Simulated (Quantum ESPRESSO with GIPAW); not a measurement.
# Why Na(2) and Na(1) differ in the NMR of Na₃ScF₆

Na₃ScF₆ (space group P2₁/c, No. 14). GIPAW with PBEsol, as programmed for Quantum ESPRESSO, gave the shielding tensors, after the atoms had been relaxed in the given cell. The method adds up four parts: the currents of the core electrons, of the valence electrons as smooth waves, and two corrections for what these waves miss close to the nucleus, one diamagnetic and one paramagnetic.

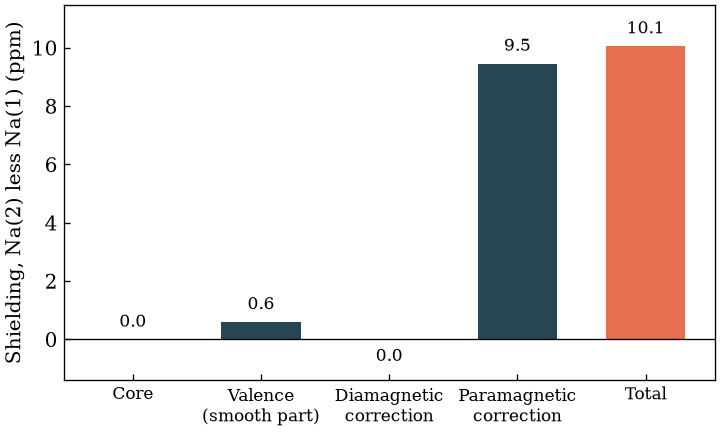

```
 site                 neighbours   core  valence  diamagnetic corr. paramagnetic corr. shielding (ppm)
Na(1)    six F at 2.23 to 2.35 Å  376.7    126.7              108.2               −66.0            545.6
Na(2)  seven F at 2.30 to 2.76 Å  376.7    127.3              108.2               −56.5            555.6
```

Na(2) is shielded by 10.1 ppm more than Na(1). Most of this, 9.5 ppm, comes from the paramagnetic correction. The core part is that of the free atom and so the same on both. Paramagnetic currents need empty states that the field can mix in, so they answer to bonding far more than diamagnetic ones do.

Values given without a source come from calculations.

Measured cost of this study's runs, whether or not they are used above (PBEsol, Na3ScF6, 20 atoms, k-mesh 4×3×2, cutoff 75 Ry), all on 4 MPI ranks of Arm Neoverse V1, shared host:

| program | run | wall time |
| --- | --- | --- |
| Quantum ESPRESSO's pw.x | SCF | 4.5 min |
| Quantum ESPRESSO's gipaw.x | NMR shieldings | 57 min |

Each time is that of one step. Some steps read the files of earlier runs, which need not all be listed here.

[This study's Quantum ESPRESSO runs used a patched development version (8.0dev).]
